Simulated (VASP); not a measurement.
**GaAs: workfunction calculation (part 1 of 2)**

System: GaAs (slab, 6 atoms in the cell).
Method: Kohn-Sham DFT of a periodic cell, LDA, VASP PAW LDA potentials, recommended, no spin polarisation (VASP 6.6.1).

The structure derives from an entry of the Crystallography Open Database.

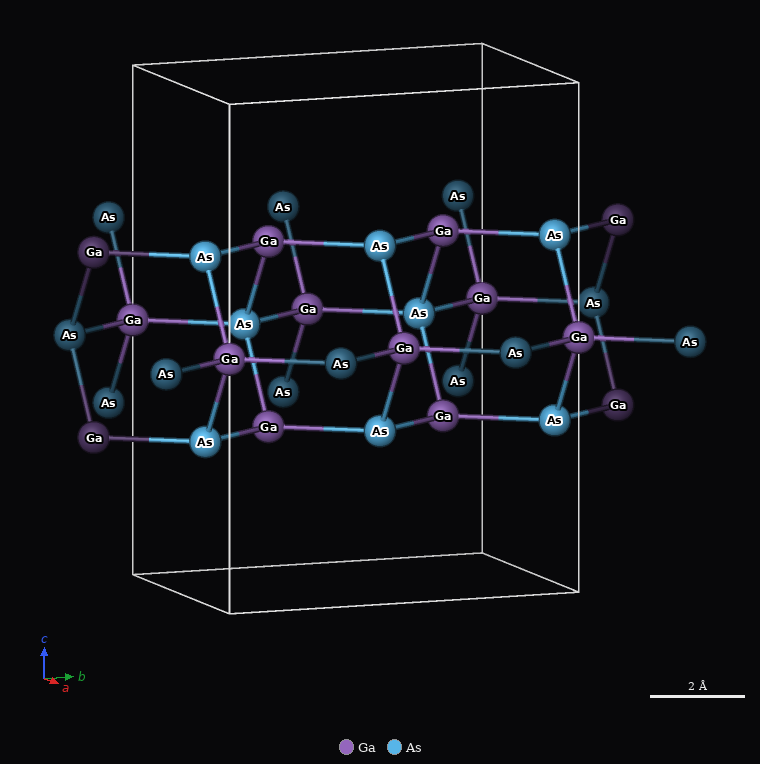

**Figure 1.** The structure (ball-and-stick view of the 1 × 2 repeat of the cell, with the vacuum cut short, seen slightly off an axis; neighbours outside the cell are drawn fainter). Near neighbours in the crystal (not all of them lie inside the picture): Ga has 3 As at 2.45 Å; Ga has 4 As at 2.45 Å; As has 3 Ga at 2.45 Å; As has 4 Ga at 2.45 Å.

**INCAR**
```
SYSTEM = GaAs
PREC = Accurate
ENCUT = 300
EDIFF = 1E-6
ISMEAR = 0
SIGMA = 0.05
LREAL = .False.
LASPH = .True.
NELM = 60
ALGO = Normal
ISIF = 2
LWAVE = .False.
LCHARG = .True.
LDIPOL = .True.
IDIPOL = 3
DIPOL = 0.5 0.5 0.500
GGA = CA
LELF = .True.
LVHAR = .True.
LVACPOTAV = .True.
```

**KPOINTS**
```
Automatic mesh
0
Gamma
  4 4 1
  0 0 0
```

**POSCAR**
```
GaAs
1.0
    5.6537000000      0.0000000000      0.0000000000
    0.0000000000      3.9977696090      0.0000000000
    0.0000000000      0.0000000000     13.9977696088
Ga As
3 3
Direct
    0.5000000000      0.5000000000      0.3571997639
    1.0000000000      1.0000000000      0.5000000000
    0.5000000000      0.5000000000      0.6428002361
    0.7500000000      1.0000000000      0.3571997639
    0.2500000000      0.5000000000      0.5000000000
    0.7500000000      1.0000000000      0.6428002361
```

Run on 1 thread of AMD EPYC (Zen 3), 192 GiB of memory available, shared host.

Run as:
```bash
cat potpaw_LDA.64/Ga_d/POTCAR potpaw_LDA.64/As/POTCAR > POTCAR
mpirun -np 1 vasp_std > vasp.out
```

**OSZICAR**
```
N       E                     dE             d eps       ncg     rms          rms(c)
DAV:   1     0.306106031456E+03    0.30611E+03   -0.19318E+04   648   0.123E+03
DAV:   2     0.820976622291E+01   -0.29790E+03   -0.29447E+03   672   0.310E+02
DAV:   3    -0.250145436116E+02   -0.33224E+02   -0.33027E+02   704   0.108E+02
DAV:   4    -0.263867710684E+02   -0.13722E+01   -0.13705E+01   744   0.237E+01
DAV:   5    -0.264183437710E+02   -0.31573E-01   -0.31568E-01   776   0.340E+00    0.559E+00
DAV:   6    -0.252891289858E+02    0.11292E+01   -0.30042E+00   760   0.158E+01    0.282E+00
DAV:   7    -0.252037493455E+02    0.85380E-01   -0.53347E-01   664   0.505E+00    0.127E+00
DAV:   8    -0.251861365183E+02    0.17613E-01   -0.12793E-01   768   0.302E+00    0.432E-01
DAV:   9    -0.251835396090E+02    0.25969E-02   -0.84372E-02   720   0.152E+00    0.339E-01
DAV:  10    -0.251798031002E+02    0.37365E-02   -0.11086E-02   680   0.160E+00    0.891E-02
DAV:  11    -0.251798283463E+02   -0.25246E-04   -0.13175E-03   704   0.834E-01    0.707E-02
DAV:  12    -0.251803621313E+02   -0.53379E-03   -0.15499E-03   696   0.301E-01    0.529E-02
DAV:  13    -0.251806715829E+02   -0.30945E-03   -0.35154E-04   760   0.120E-01    0.231E-02
DAV:  14    -0.251815541348E+02   -0.88255E-03   -0.30496E-04   680   0.704E-02    0.225E-02
DAV:  15    -0.251817184558E+02   -0.16432E-03   -0.62284E-05   736   0.685E-02    0.715E-03
DAV:  16    -0.251819071044E+02   -0.18865E-03   -0.24237E-05   656   0.837E-02    0.421E-03
DAV:  17    -0.251819596749E+02   -0.52570E-04   -0.77842E-06   576   0.637E-02    0.232E-03
DAV:  18    -0.251819694953E+02   -0.98205E-05   -0.22583E-06   496   0.214E-02    0.162E-03
DAV:  19    -0.251819720630E+02   -0.25677E-05   -0.83712E-07   480   0.971E-03    0.100E-03
DAV:  20    -0.251819721111E+02   -0.48085E-07   -0.18631E-07   424   0.100E-02
   1 F= -.25181972E+02 E0= -.25177511E+02  d E =-.892171E-02
```

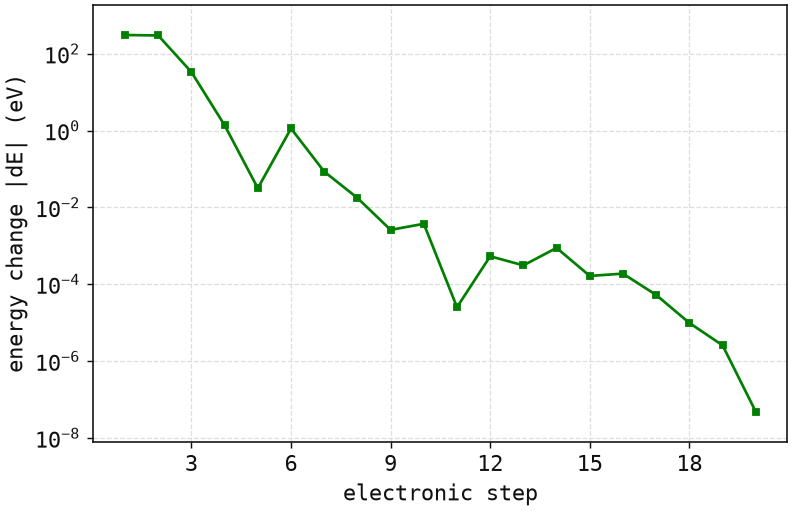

**Figure 2.** Convergence of the self-consistent field: energy change |dE| against the electronic step. It takes 20 electronic steps. The density is held fixed in the first few steps, and dE rises again when its update begins.

**Parts of OUTCAR**
```
SYSTEM = GaAs
   PREC = Accurate
   ENCUT = 300
   EDIFF = 1E-6
   ISMEAR = 0
   LREAL = .False.
   LASPH = .True.
   NELM = 60
   ISIF = 2
   GGA = CA

 ion  position               nearest neighbor table
   1  0.500  0.500  0.357-   4 2.45   4 2.45   5 2.45
   2  0.000  0.000  0.500-   5 2.45   5 2.45   6 2.45   4 2.45
   3  0.500  0.500  0.643-   6 2.45   6 2.45   5 2.45
   4  0.750  0.000  0.357-   1 2.45   1 2.45   2 2.45
   5  0.250  0.500  0.500-   2 2.45   2 2.45   3 2.45   1 2.45
   6  0.750  0.000  0.643-   3 2.45   3 2.45   2 2.45

  LATTYP: Found a simple orthorhombic cell.
 ALAT       =     3.9977696090
 B/A-ratio  =     1.4142135623
 C/A-ratio  =     3.5013947720

  Lattice vectors:

 A1 = (   0.0000000000,  -3.9977696090,   0.0000000000)
 A2 = (   5.6537000000,   0.0000000000,   0.0000000000)
 A3 = (   0.0000000000,   0.0000000000,  13.9977696088)

Analysis of symmetry for initial positions (statically):
=====================================================================
 Subroutine PRICEL returns:
 Original cell was already a primitive cell.

 Routine SETGRP: Setting up the symmetry group for a
 simple orthorhombic supercell.

 Subroutine GETGRP returns: Found  4 space group operations
 (whereof  4 operations were pure point group operations)
 out of a pool of  8 trial point group operations.

The static configuration has the point symmetry C_2v.

Analysis of symmetry for dynamics (positions and initial velocities):
=====================================================================
 Subroutine PRICEL returns:
 Original cell was already a primitive cell.

 Routine SETGRP: Setting up the symmetry group for a
 simple orthorhombic supercell.

 Subroutine GETGRP returns: Found  4 space group operations
 (whereof  4 operations were pure point group operations)
 out of a pool of  8 trial point group operations.

The dynamic configuration has the point symmetry C_2v.

 Subroutine INISYM returns: Found  4 space group operations
 (whereof  4 operations are pure point group operations),
 and found     1 'primitive' translations

----------------------------------------------------------------------------------------

                                     Primitive cell

  volume of cell :     316.3802

  direct lattice vectors                    reciprocal lattice vectors
     5.653700000  0.000000000  0.000000000     0.176875321  0.000000000  0.000000000
     0.000000000  3.997769609  0.000000000     0.000000000  0.250139477  0.000000000
     0.000000000  0.000000000 13.997769609     0.000000000  0.000000000  0.071439953

  length of vectors
     5.653700000  3.997769609 13.997769609     0.176875321  0.250139477  0.071439953

  position of ions in fractional coordinates (direct lattice)
     0.500000000  0.500000000  0.357199764
     0.000000000  0.000000000  0.500000000
     0.500000000  0.500000000  0.642800236
     0.750000000  0.000000000  0.357199764
     0.250000000  0.500000000  0.500000000
     0.750000000  0.000000000  0.642800236

  ion indices of the primitive-cell ions
   primitive index   ion index
                 1           1
                 2           2
                 3           3
                 4           4
                 5           5
                 6           6

----------------------------------------------------------------------------------------

 KPOINTS: Automatic mesh

Automatic generation of k-mesh.
 Grid dimensions read from file:
 generate k-points for:    4    4    1

 Generating k-lattice:

  Cartesian coordinates                     Fractional coordinates (reciprocal lattice)
     0.044218830  0.000000000  0.000000000     0.250000000  0.000000000  0.000000000
     0.000000000  0.062534869  0.000000000     0.000000000  0.250000000  0.000000000
     0.000000000  0.000000000  0.071439953     0.000000000  0.000000000  1.000000000

  Length of vectors
     0.044218830  0.062534869  0.071439953

  Shift w.r.t. Gamma in fractional coordinates (k-lattice)
     0.000000000  0.000000000  0.000000000

 Subroutine IBZKPT returns following result:
 ===========================================

 Found      9 irreducible k-points:

 Following reciprocal coordinates:
            Coordinates               Weight
  0.000000  0.000000  0.000000      1.000000
  0.250000  0.000000  0.000000      2.000000
  0.500000  0.000000  0.000000      1.000000
  0.000000  0.250000  0.000000      2.000000
  0.250000  0.250000  0.000000      4.000000
  0.500000  0.250000  0.000000      2.000000
  0.000000  0.500000  0.000000      1.000000
  0.250000  0.500000  0.000000      2.000000
  0.500000  0.500000  0.000000      1.000000
   k-points           NKPTS =      9   k-points in BZ     NKDIM =      9   number of bands    NBANDS=     32
   number of dos      NEDOS =    301   number of ions     NIONS =      6
   total plane-waves  NPLWV =  61440
   dimension x,y,z NGX =    32 NGY =   24 NGZ =   80
   dimension x,y,z NGXF=    64 NGYF=   48 NGZF=  160
   ions per type =               3   3
   NGX,Y,Z   is equivalent  to a cutoff of   9.41,  9.98,  9.50 a.u.
   NGXF,Y,Z  is equivalent  to a cutoff of  18.82, 19.96, 19.00 a.u.
 SYSTEM =  GaAs
   PREC   = accura    normal or accurate (medium, high low for compatibility)
   ISTART =      0    job   : 0-new  1-cont  2-samecut
   ICHARG =      2    charge: 1-file 2-atom 10-const
   ISPIN  =      1    spin polarized calculation?
   LNONCOLLINEAR =      F non collinear calculations
   LSORBIT =      F    spin-orbit coupling
   LASPH  =      T    aspherical Exc in radial PAW
   ENCUT  =  300.0 eV  22.05 Ry    4.70 a.u.   7.98  5.65 19.77*2*pi/ulx,y,z
   NELM   =     60;   NELMIN=  2; NELMDL= -5     # of ELM steps
   EDIFF  = 0.1E-05   stopping-criterion for ELM
   LREAL  =      F    real-space projection
   EDIFFG = 0.1E-04   stopping-criterion for IOM
   NSW    =      0    number of steps for IOM
   IBRION =     -1    ionic relax: 0-MD 1-quasi-New 2-CG
   NFREE  =      0    steps in history (QN), initial steepest desc. (CG)
   ISIF   =      2    stress and relaxation
   ISYM   =      2    0-nonsym 1-usesym 2-fastsym
   POTIM  = 0.5000    time-step for ionic-motion
   TEBEG  =    0.0;   TEEND  =   0.0 temperature during run
   PSTRESS=    0.0 pullay stress
   NELECT =      54.0000    total number of electrons
   NUPDOWN=      -1.0000    fix difference up-down
   EMIN   =  10.00;   EMAX   =-10.00  energy-range for DOS
   EFERMI =   0.00;   METHOD = LEGACY
   ISMEAR =     0;   SIGMA  =   0.05  broadening in eV -4-tet -1-fermi 0-gaus
   EFERMI_NEDOS =   21; number of points for ismear=-14 and -15
   IALGO  =     38    algorithm
   IMIX   =      4    mixing-type and parameters
     AMIX     =   0.40;   BMIX     =  1.00
     AMIX_MAG =   1.60;   BMIX_MAG =  1.00
  volume/ion in A,a.u.               =      52.73       355.84
  Fermi-wavevector in a.u.,A,eV,Ry     =   0.908105  1.716071 11.220120  0.824656
  Thomas-Fermi vector in A             =   2.031992
   LORBIT       =      0    0 simple, 1 ext, 2 COOP (PROOUT), +10 PAW based schemes
   GGA     = CA    functional components
   LHFCALC =     F    Hartree Fock is set to
   AEXX    =    0.0000 exact exchange contribution
   IVDW    =     0    specifies the selected vdW correction
   LEPSILON=     F    determine dielectric tensor
   LRPA    =     F    only Hartree local field effects (RPA)
 non-spin polarized calculation
 Gauss-broadening in eV      SIGMA  =   0.05
  energy-cutoff  :      300.00
  volume of cell :      316.38
 maximum number of plane-waves:      3760
 NGX is ok and might be reduce to    32
   NGX = 15   NGY = 11   NGZ = 39

 number of electron      53.9999892 magnetization

 dipolmoment           0.000000      0.000000     -0.000000 electrons x Angstroem

 Free energy of the ion-electron system (eV)
  ---------------------------------------------------
  ext. energy  EPLUGINS =         0.00000000
  ---------------------------------------------------
  free energy    TOTEN  =       -25.18197211 eV

  energy without entropy =      -25.17305040  energy(sigma->0) =      -25.17751125
```

The VASP run behind this took 58 s on one MPI rank of AMD EPYC 7R13 (Zen 3). The machine was shared with other jobs, which can slow a run.
